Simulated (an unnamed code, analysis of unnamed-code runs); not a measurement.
# V_Cl (site 2) in AlCl3 (C2/m), charge 0

How does the lattice of AlCl3 (C2/m) respond to V_Cl (site 2) at charge 0, and which states lie at the filling edge? The model is a cell of 64 host atoms with 1 Cl taken out.

Calculated with the unnamed code; plane-wave PAW DFT, LDA; relaxation and single points of a defect supercell.

**1. Starting point**

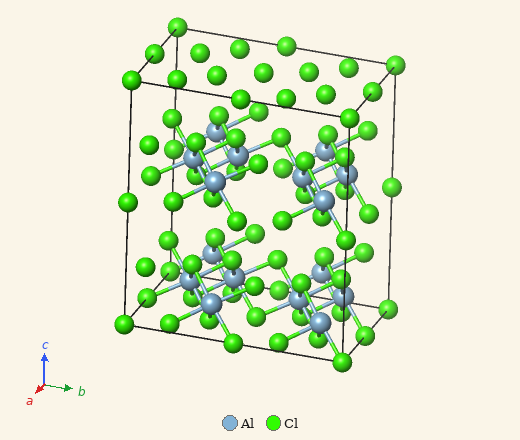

The cell as given, slightly off an axis (aluminium light blue, chlorine green). Bonds to atoms that aren't drawn are left out. Some periodic images of atoms are drawn too.

The cell holds 63 atoms: 16 Al and 47 Cl. Cell: a = 11.684 Å, b = 11.684 Å, c = 11.979 Å, α = 99.1°, β = 99.1°, γ = 120.0°. It derives from AlCl3 (space group C2/m). Nearest the centre at fractional (0.535, 0.713, 0.384): Al57 at 2.30 Å, Al25 at 2.30 Å, Cl32 at 3.13 Å, Cl3 at 3.26 Å, Cl19 at 3.27 Å, Cl39 at 3.27 Å, Cl23 at 3.27 Å, Cl60 at 3.35 Å.

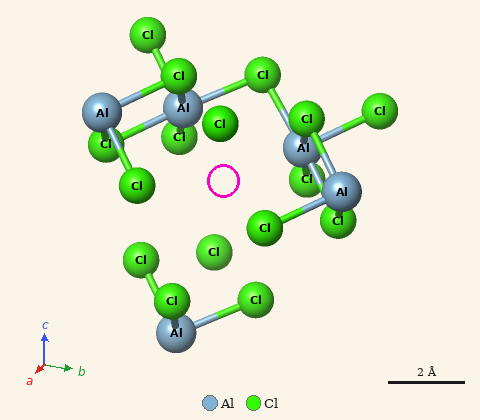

The atoms within 5 Å of the centre. A ring marks the centre wherever it is empty. Bonds to atoms that aren't drawn are left out.

Structure file:

```xyz
63
Lattice="5.8451 -10.1164 -0.0046 5.8451 10.1164 -0.0046 -3.7713 0.0000 11.3699" Properties=species:S:1:pos:R:3 pbc="T T T"
Al    2.9225   -3.3729   -0.0023
Al    2.9225    3.3729   -0.0023
Cl    3.1187    0.0000    4.3553
Cl    0.8407    0.0000    1.3250
Cl    3.9599    1.7935    1.3109
Cl   -0.0005    1.7935    4.3694
Cl   -0.0005   -1.7935    4.3694
Cl    3.9599   -1.7935    1.3109
Al    1.0369   -3.3729    5.6826
Al    1.0369    3.3729    5.6826
Cl    1.2331    0.0000   10.0403
Cl   -1.0449    0.0000    7.0099
Cl    2.0742    1.7935    6.9959
Cl   -1.8861    1.7935   10.0543
Cl   -1.8861   -1.7935   10.0543
Cl    2.0742   -1.7935    6.9959
Al    5.8451    1.6853   -0.0046
Al    5.8451    8.4311   -0.0046
Cl    6.0413    5.0582    4.3530
Cl    3.7632    5.0582    1.3227
Cl    6.8824    6.8517    1.3086
Cl    2.9221    6.8517    4.3670
Cl    2.9221    3.2647    4.3670
Cl    6.8824    3.2647    1.3086
Al    3.9594    1.6853    5.6803
Al    3.9594    8.4311    5.6803
Cl    4.1556    5.0582   10.0379
Cl    1.8776    5.0582    7.0076
Cl    4.9968    6.8517    6.9936
Cl    1.0364    6.8517   10.0520
Cl    1.0364    3.2647   10.0520
Cl    4.9968    3.2647    6.9936
Al    5.8451   -8.4311   -0.0046
Al    5.8451   -1.6853   -0.0046
Cl    6.0413   -5.0582    4.3530
Cl    3.7632   -5.0582    1.3227
Cl    6.8824   -3.2647    1.3086
Cl    2.9221   -3.2647    4.3670
Cl    2.9221   -6.8517    4.3670
Cl    6.8824   -6.8517    1.3086
Al    3.9594   -8.4311    5.6803
Al    3.9594   -1.6853    5.6803
Cl    4.1556   -5.0582   10.0379
Cl    1.8776   -5.0582    7.0076
Cl    4.9968   -3.2647    6.9936
Cl    1.0364   -3.2647   10.0520
Cl    1.0364   -6.8517   10.0520
Cl    4.9968   -6.8517    6.9936
Al    8.7676   -3.3729   -0.0070
Al    8.7676    3.3729   -0.0070
Cl    8.9638    0.0000    4.3507
Cl    6.6858    0.0000    1.3203
Cl    9.8050    1.7935    1.3063
Cl    5.8446   -1.7935    4.3647
Cl    9.8050   -1.7935    1.3063
Al    6.8820   -3.3729    5.6780
Al    6.8820    3.3729    5.6780
Cl    7.0782    0.0000   10.0356
Cl    4.8001    0.0000    7.0053
Cl    7.9193    1.7935    6.9912
Cl    3.9590    1.7935   10.0497
Cl    3.9590   -1.7935   10.0497
Cl    7.9193   -1.7935    6.9912
```

Known beforehand: the electronic dielectric constant, (3.40, 3.40, 3.03), and the static one, (6.45, 6.46, 3.66), computed on the host (DFPT, PBEsol, on the LDA cell), and a cell off the functional's own equilibrium shifts the ionic part.

The cell's shortest repeat is 11.7 Å.

Spin is on, and the cell's moment is fixed at 1 μB.

**2. Relaxing the atoms, LDA**

Each atom starts 0.08 Å or so off its site in a random direction. Forces are taken at the zone centre alone. The electron count is odd, so at least one spin is unpaired; this run locks the moment at 1 μB.

Input file q0_M1.relax_smeared/input.yaml:

```yaml
crystal:
  lattice:
    - [2.92254081, -5.05822434, -0.00231931]
    - [2.92254081, 5.05822434, -0.00231931]
    - [-1.88564401, 0.0, 5.68493488]
  atoms:
    - { symbol: Al, position: [0.83340909, 0.16659091, 0.0] }
    - { symbol: Al, position: [0.16659091, 0.83340909, 0.0] }
    - { symbol: Cl, position: [0.78092304, 0.78092304, 0.7667538] }
    - { symbol: Cl, position: [0.21907696, 0.21907696, 0.2332462] }
    - { symbol: Cl, position: [0.57478119, 0.92934732, 0.23121234] }
    - { symbol: Cl, position: [0.07065268, 0.42521881, 0.76878766] }
    - { symbol: Cl, position: [0.42521881, 0.07065268, 0.76878766] }
    - { symbol: Cl, position: [0.92934732, 0.57478119, 0.23121234] }
  supercell: [2, 2, 2]
  defects: [{ vacancy: 53 }]
basis:
  ecutwfc: 420
  xc_grid: 2
hamiltonian:
  xc: lda
kpoints:
  mp_grid: { grid: [1, 1, 1] }
magnetization:
  spin_polarized: true
  initial_magnetization: 1
  spin_locking: { lock_magnetization: hard }
scf:
  occupations: { method: fermi_dirac, width: 0.01 }
  max_iter: 60
output:
  forces: true
  charged_corrections: { epsilon: [3.4, 3.4, 3.03], static_epsilon: [6.45, 6.46, 3.66] }
relax:
  f_tol: 0.01
  max_steps: 80
  random_displacement: { amplitude: 0.08, seed: 8 }
checkpoint:
  write: "../q0_M1.relax_smeared.run"
  compress: false
  write_wavefunctions: true
  write_every: 100000
```

Command:

```bash
dft run input.yaml --threads 4 --pin off --max-ram 7536MiB --backend cpu --events-out ev --progress --plain --runs-dir out
```

Numbers of over 12 decimals in the logs are rounded to 6 here.

Log:

```text
[... repeated set-up lines and file paths are left out, and long positions are rounded to six places ...]
Engine: dft, x86_64-unknown-linux-gnu
Pseudopotentials: kind: paw
Pseudopotential: Al, paw, valence charge 3, recommended cutoff 420 eV (normal), Al.paw
Pseudopotential: Cl, paw, valence charge 7, recommended cutoff 420 eV (normal), Cl.paw
Functional definition: SPW92
  exchange = slater_x
  correlation = pw_c
Crystal: 63 atoms, lattice volume = 1344.280 Å³
Basis set: ecut = 420 eV, 26281 PW (Γ), exchange–correlation on 160×160×162 points (8 copies of the dense FFT grid, shifted against one another)
Bands: 252, of which v1, the nominal top of the filled ones, is band 189 counted from 1 (188 counted from 0)
Symmetry: 1 space group operations
k-points: 1
Non-local potential: Al, projectors of the file, l = 0: 2, l = 1: 2, l = 2: 1
Non-local potential: Cl, projectors of the file, l = 0: 2, l = 1: 2, l = 2: 2
PAW form: soft (Blöchl's): semilocal exchange-correlation on the pseudo side does not see the compensation charge
PAW frozen core: Al, regenerated for the run's functional, and the local potential with it (the file was generated under x = pbe(κ = 0.804, μ = 0.219515), c = pbe(β = 0.066725))
PAW frozen core: Cl, regenerated for the run's functional, and the local potential with it (the file was generated under x = pbe(κ = 0.804, μ = 0.219515), c = pbe(β = 0.066725))
PAW one-centre angular grid: Al, 110 points (default); XC on 64 Gauss nodes
PAW one-centre angular grid: Cl, 110 points (default); XC on 64 Gauss nodes
Starting moments: Σ|m| = 1 μB on 63 of 63 sites
Initial wavefunctions: pseudopotential atomic-orbital guess
Functional: x = slater, c = lda
SCF iter   1: F=—  HF=-57377.134100 eV  |F-HF|=—  |Δ(HF+E_count)|=         —  Δρ=1.61e-2 (↑1.59e-2 ↓1.61e-2)  dr2=1.99e1  dr2_m=6.39e-2  M=1.000 μB ∫|m|=1.015 μB  β_m=0.30  ethr=3.10e-3  ⟨swp⟩=6.0  Hψ=2124  notcnv=0  defer=98
preconditioner: auto → Resta (q_TF=auto, 2.207 Å⁻¹)  ε∞=3.4  [insulator: Δε(μ)=1.333 eV  Ē_g=12.600 eV  σ=0.010 eV  W_gap=1.00  n_scr=238 (ndim 8)  ℏωp=19.7 eV  f_vac=0.013  D(μ)=0.00/eV (n_scr^D=0)  ε∞_Penn≈3.4]
spin=Collinear: Resta preconditioning applied to the charge; magnetization (m = ρ↑ − ρ↓) channel mixes plain (no charge-response kernel on spin).
SCF iter   2: F=—  HF=-57373.154973 eV  |F-HF|=—  |Δ(HF+E_count)|=    3.98e0  Δρ=1.06e-2 (↑1.05e-2 ↓1.06e-2)  dr2=7.87e0  dr2_m=3.35e-2  M=1.000 μB ∫|m|=1.014 μB  β_m=0.55  ethr=3.10e-3  ⟨swp⟩=3.0  Hψ=856  notcnv=0  defer=108
SCF iter   3: F=—  HF=-57370.718205 eV  |F-HF|=—  |Δ(HF+E_count)|=    2.44e0  Δρ=2.15e-3 (↑2.14e-3 ↓2.15e-3)  dr2=1.65e-1  dr2_m=1.16e-3  M=1.000 μB ∫|m|=1.024 μB  β_m=0.78  ethr=2.09e-3  ⟨swp⟩=2.0  Hψ=696  notcnv=0  defer=109
SCF iter   4: F=—  HF=-57370.693014 eV  |F-HF|=—  |Δ(HF+E_count)|=   2.52e-2  Δρ=2.65e-4 (↑2.64e-4 ↓2.65e-4)  dr2=6.31e-3  dr2_m=5.59e-6  M=1.000 μB ∫|m|=1.028 μB  β_m=0.86  ethr=4.38e-5  ⟨swp⟩=2.5  Hψ=777  notcnv=0  defer=114
SCF iter   5: F=—  HF=-57370.692569 eV  |F-HF|=—  |Δ(HF+E_count)|=   4.45e-4  Δρ=7.91e-5 (↑7.81e-5 ↓7.91e-5)  dr2=4.39e-4  dr2_m=1.13e-6  M=1.000 μB ∫|m|=1.028 μB  β_m=0.90  ethr=1.67e-6  ⟨swp⟩=2.0  Hψ=763  notcnv=0  defer=114
SCF iter   6: F=—  HF=-57370.693613 eV  |F-HF|=—  |Δ(HF+E_count)|=   1.04e-3  Δρ=2.55e-5 (↑2.50e-5 ↓2.55e-5)  dr2=6.87e-5  dr2_m=9.02e-8  M=1.000 μB ∫|m|=1.028 μB  β_m=0.91  ethr=1.16e-7  ⟨swp⟩=2.0  Hψ=767  notcnv=0  defer=114
SCF iter   7: F=—  HF=-57370.693618 eV  |F-HF|=—  |Δ(HF+E_count)|=   5.27e-6  Δρ=7.07e-6 (↑7.07e-6 ↓6.97e-6)  dr2=5.59e-6  dr2_m=3.83e-9  M=1.000 μB ∫|m|=1.028 μB  β_m=0.89  ethr=1.82e-8  ⟨swp⟩=2.0  Hψ=671  notcnv=0  defer=114
SCF iter   8: F=-57370.693618 eV  HF=-57370.693618 eV  |F-HF|=1.86e-7  |Δ(HF+E_count)|=   1.41e-7  Δρ=2.32e-6 (↑2.30e-6 ↓2.32e-6)  dr2=4.76e-7  dr2_m=5.04e-10  M=1.000 μB ∫|m|=1.028 μB  ethr=6.63e-10  ⟨swp⟩=3.5  Hψ=1227  notcnv=0
SCF 1 converged in 8 iterations: F = -57370.693618 eV  dr2 = 4.76e-7
  greatest PAW one-centre occupation: 0.903 electrons in one spin orbital (limit 2), on the Cl atom at site 31 (counted from 0), in its partial waves of l = 0
relax step   1: F+E_penalty+E_count = -57370.69361806 eV  Δ(F+E_penalty+E_count) = +0.000e0 eV  max|allowed force component| = 1.309e0 eV/Å  Δτ_max = 0.0000 Å  (8 SCF iters, dr2 threshold 2.50e-6 eV, accepted)
[... the SCF cycles and remarks between the steps are left out from here to the last step ...]
relax step   2: F+E_penalty+E_count = -57371.84693786 eV  Δ(F+E_penalty+E_count) = -1.153e0 eV  max|allowed force component| = 6.506e-1 eV/Å  Δτ_max = 0.1936 Å  (5 SCF iters, dr2 threshold 1.00e-4 eV, accepted)
relax step   3: F+E_penalty+E_count = -57372.23389491 eV  Δ(F+E_penalty+E_count) = -3.870e-1 eV  max|allowed force component| = 4.387e-1 eV/Å  Δτ_max = 0.2000 Å  (6 SCF iters, dr2 threshold 2.65e-5 eV, accepted)
relax step   4: F+E_penalty+E_count = -57372.25558406 eV  Δ(F+E_penalty+E_count) = -2.169e-2 eV  max|allowed force component| = 3.531e-1 eV/Å  Δτ_max = 0.1611 Å  (6 SCF iters, dr2 threshold 4.75e-5 eV, accepted)
relax step   5: F+E_penalty+E_count = -57372.29389203 eV  Δ(F+E_penalty+E_count) = -3.831e-2 eV  max|allowed force component| = 4.562e-2 eV/Å  Δτ_max = 0.0702 Å  (5 SCF iters, dr2 threshold 5.67e-5 eV, accepted)
relax step   6: F+E_penalty+E_count = -57372.29389249 eV  Δ(F+E_penalty+E_count) = -4.539e-7 eV  max|allowed force component| = 4.568e-2 eV/Å  Δτ_max = 0.0000 Å  (4 SCF iters, accepted)
relax step   7: F+E_penalty+E_count = -57372.29502079 eV  Δ(F+E_penalty+E_count) = -1.128e-3 eV  max|allowed force component| = 2.598e-2 eV/Å  Δτ_max = 0.0376 Å  (6 SCF iters, dr2 threshold 1.30e-7 eV, accepted)
relax step   8: F+E_penalty+E_count = -57372.29555305 eV  Δ(F+E_penalty+E_count) = -5.323e-4 eV  max|allowed force component| = 3.504e-3 eV/Å  Δτ_max = 0.0171 Å  (5 SCF iters, dr2 threshold 2.18e-7 eV, accepted)
iter 1 solved again at ethr=1.26e-11 eV; its pass at ethr=3.10e-3 eV (dr2=4.74e-8 eV) is discarded
SCF iter   1: F=—  HF=-57372.295553 eV  |F-HF|=—  |Δ(HF+E_count)|=         —  Δρ=7.47e-7 (↑6.89e-7 ↓7.47e-7)  dr2=4.73e-8  dr2_m=3.16e-10  M=1.000 μB ∫|m|=1.026 μB  β_m=0.30  ethr=1.26e-11  ⟨swp⟩=1.0  Hψ=1400  notcnv=0  defer=114
SCF iter   2: F=-57372.295553 eV  HF=-57372.295553 eV  |F-HF|=1.53e-10  |Δ(HF+E_count)|=  8.22e-10  Δρ=5.56e-7 (↑5.17e-7 ↓5.56e-7)  dr2=2.76e-8  dr2_m=1.76e-10  M=1.000 μB ∫|m|=1.026 μB  ethr=1.25e-11  ⟨swp⟩=2.5  Hψ=795  notcnv=0
SCF 9 converged in 2 iterations: F = -57372.295553 eV  dr2 = 2.76e-8
relax step   9: F+E_penalty+E_count = -57372.29555305 eV  Δ(F+E_penalty+E_count) = -5.588e-9 eV  max|allowed force component| = 3.506e-3 eV/Å  Δτ_max = 0.0000 Å  (2 SCF iters, accepted)
NSCF: frozen V_eff on 1 k-points
the band table was solved once a step of the walk had ended and its energy, with any forces and stress, was formed, with the checks that follow a solve (2462 applications of the Hamiltonian). They found nothing against the state; [...]
SCF converged after 2 iterations
Magnetization: 1.0000 μB (189.0000 up, 188.0000 down)
Absolute magnetization: 1.0279 μB (∫|ρ↑−ρ↓|, with the PAW one-centre terms)
Spin contamination: 0.0012 ħ² per cell (⟨S²⟩ above its minimum at these occupations)
Per-site moments (μB) at R_I (Å): [(0.000531417, 0.948456), (0.000180926, 0.948921), (0.017568, 0.947775), [... 60 left out ...]
Free energy (F): -57372.295553 eV
Harris-Foulkes:  -57372.295553 eV  (|F-HF|=1.53e-10)
Internal energy: -57372.295553 eV  (E = F + TS)
E sigma→0 (E₀):  -57372.295553 eV
Fermi energy:    5.627968 (↑ 6.178129, ↓ 4.225147) eV
--- Per-component energies (eV) ---
  E_band       = -993.765480
  E_kinetic    = 8009.087917
  E_local      = -11961.214713  (includes V_loc(G=0)·N_el)
  E_nonlocal   = 1575.947078
  E_hartree    = 3778.843361
  E_xc         = -5626.713571
  E_vxc        = -6203.824252  (∫ρ·V_xc dr)
  E_paw        = -36471.981785  (= ΣΔE_a)
  E_vpaw       = 28.545528  (= ΣTr[D̂ρ^β])
  E_aug_tail   = 0.004629  (compensation charges beyond the density's cutoff)
  E_ewald      = -16686.113045
  E_core_change = 9.844576  (= ΣΔE_core)
  E_smearing   = -0.000000  (= −TS)
  E_closure    = -0.000000  (closes the sum)
  Σ components = -57372.295553   (vs F -57372.295553, Δ=0.00e0)
--- Forces (eV/Å), atoms counted from 1 ---
  atom   1  Al     0.00043725     0.00063946     0.00095359
  atom   2  Al    -0.00006074    -0.00009007     0.00051622
  atom   3  Cl     0.00153034     0.00317356     0.00080715
  [... 15 atoms left out ...]
  atom  19  Cl    -0.00056078    -0.00079289    -0.00132701
  [... 3 atoms left out ...]
  atom  23  Cl     0.00129884    -0.00026618    -0.00033777
  atom  24  Cl     0.00130173     0.00074798    -0.00163491
  atom  25  Al    -0.00124254    -0.00350597    -0.00136710
  [... 6 atoms left out ...]
  atom  32  Cl    -0.00152666     0.00066131     0.00055507
  [... 6 atoms left out ...]
  atom  39  Cl    -0.00247047    -0.00063219     0.00099149
  [... 17 atoms left out ...]
  atom  57  Al     0.00056406     0.00047743    -0.00027837
  [... 1 atom left out ...]
  atom  59  Cl     0.00060732     0.00008268    -0.00115604
  atom  60  Cl     0.00136020    -0.00154952    -0.00024188
  [... 3 atoms left out ...]
  max |Σ_I F_I| component: 2.44e-6 eV/Å
--- Band table (eV) ---
  k-point 0 ↑: bands = ["-12.6013", "-12.4358", "-12.1150", "-12.1004", [... 244 left out ...] "11.3474", "11.3532", "11.3979", "11.4533"]
  k-point 0 ↓: bands = ["-12.5981", "-12.4306", "-12.1123", "-12.0960", [... 244 left out ...] "11.3613", "11.3682", "11.4112", "11.4606"]
--- Relaxed structure (9 steps of the walk, 9 accepted, 0 SCFs on fresh bases) ---
  F+E_penalty+E_count = -57372.29555305 eV   max|allowed force component| = 3.506e-3 eV/Å
  atoms:
    - { symbol: Al, position: [0.415685, 0.082612, 0.000320] }
    - { symbol: Al, position: [0.081830, 0.415834, -0.000686] }
    - { symbol: Cl, position: [0.399944, 0.409312, 0.379415] }
    [... 15 atoms left out ...]
    - { symbol: Cl, position: [0.386860, 0.885618, 0.384071] }
    [... 3 atoms left out ...]
    - { symbol: Cl, position: [0.214002, 0.540609, 0.385327] }
    - { symbol: Cl, position: [0.462886, 0.785734, 0.115584] }
    - { symbol: Al, position: [0.419710, 0.595792, 0.505410] }
    [... 6 atoms left out ...]
    - { symbol: Cl, position: [0.459495, 0.791880, 0.629919] }
    [... 6 atoms left out ...]
    - { symbol: Cl, position: [0.702248, 0.014785, 0.380726] }
    [... 17 atoms left out ...]
    - { symbol: Al, position: [0.575413, 0.907548, 0.505285] }
    [... 1 atom left out ...]
    - { symbol: Cl, position: [0.613198, 0.616744, 0.616006] }
    - { symbol: Cl, position: [0.783336, 0.956470, 0.614665] }
    [... 3 atoms left out ...]
```

Wall time 47 s (4 threads of Intel Xeon Platinum 8488C (Sapphire Rapids), shared host); peak memory 2.1 GiB.

Step by step:

| step | energy less that of the first step (eV) | largest force component (eV/Å) |
| --- | --- | --- |
| 1 | 0.0000 | 1.3090 |
| 2 | -1.1533 | 0.6506 |
| 3 | -1.5403 | 0.4387 |
| 4 | -1.5620 | 0.3531 |
| 5 | -1.6003 | 0.0456 |
| 6 | -1.6003 | 0.0457 |
| 7 | -1.6014 | 0.0260 |
| 8 | -1.6019 | 0.0035 |
| 9 | -1.6019 | 0.0035 |

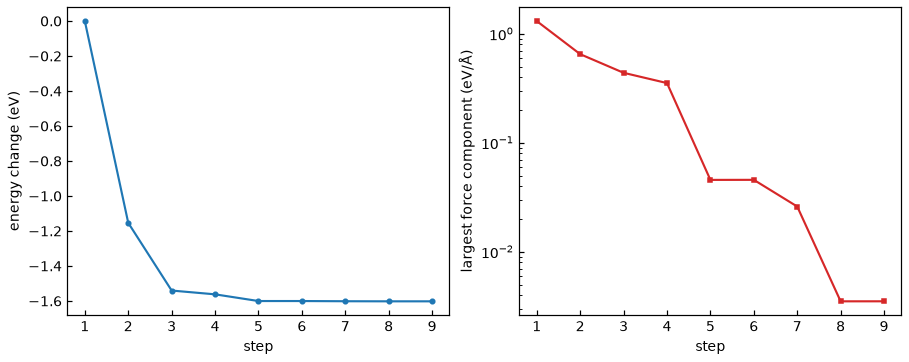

Energy and largest force along the relaxation.

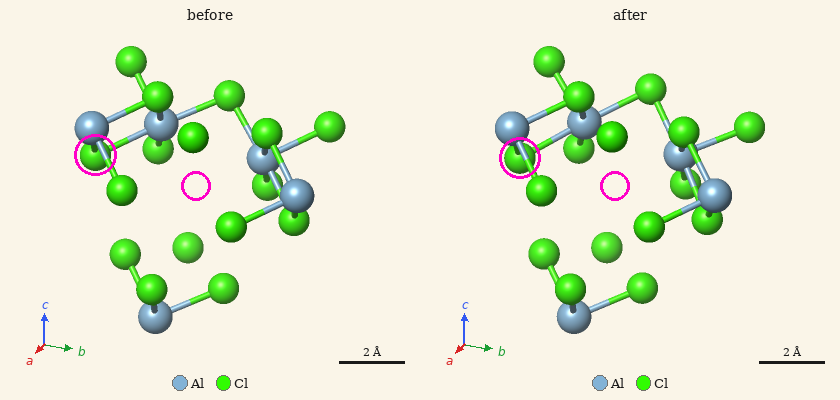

Before and after: the atoms that start within 5 Å of the centre. Cl3, which moves most, is ringed if it is among them. A ring with no atom in it marks the empty centre. Bonds to atoms that aren't drawn are left out.

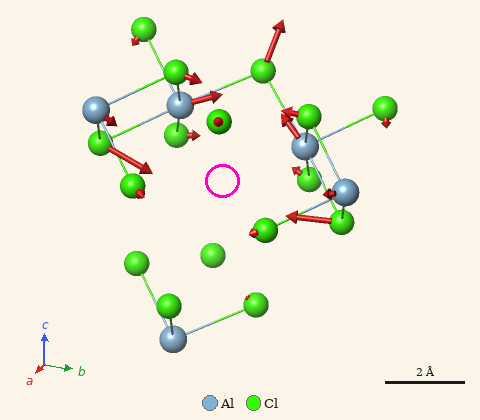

Displacements in the relaxation from the typed sites near the centre, exaggerated, the mean shift taken out; the longest in the cell stands for 0.21 Å. A ring marks the centre wherever it is empty. Bonds to atoms that aren't drawn are left out.

The atoms that moved most (Å, from the sites as typed, ahead of the random displacement, the mean shift of all atoms taken out):

| atom | dx | dy | dz | length |
| --- | --- | --- | --- | --- |
| Cl3 | 0.189 | 0.089 | -0.040 | 0.213 |
| Cl32 | -0.049 | 0.092 | 0.168 | 0.198 |
| Cl39 | -0.158 | -0.109 | -0.037 | 0.195 |
| Al25 | 0.079 | 0.090 | 0.066 | 0.137 |
| Al57 | -0.111 | -0.019 | 0.065 | 0.130 |
| Cl59 | 0.074 | 0.030 | -0.002 | 0.080 |
| Cl60 | -0.060 | -0.048 | -0.006 | 0.077 |
| Cl16 | 0.033 | 0.037 | -0.048 | 0.069 |

The largest force component ends at 0.0035 eV/Å, within the tolerance of 0.01 eV/Å. The energy fell by 1.60 eV, counted from the randomly displaced start.

Neighbours of the ideal centre at the end:

| atom | distance (Å) |
| --- | --- |
| Al57 | 2.277 |
| Al25 | 2.278 |
| Cl3 | 3.061 |
| Cl39 | 3.077 |
| Cl19 | 3.255 |
| Cl23 | 3.258 |
| Cl60 | 3.297 |
| Cl59 | 3.314 |
| Cl32 | 3.328 |

[end of part 1 of 2]

[Logs are printed without paths, hosts, clocks, repeated set-up lines and the standing remarks that a program may print on its own settings, such as how far it seeks lower states.]

[Hosts, paths, dates, database ids (printed as entryN), source tags and the programs' standing remarks are cut or masked in the printed files.]

[A defect's name tells the site on which it was built; relaxed atoms can leave that site.]

[For some hosts the program warned that the k-mesh of the response run may be too coarse for force constants and the static dielectric constant; such warnings are not shown here.]
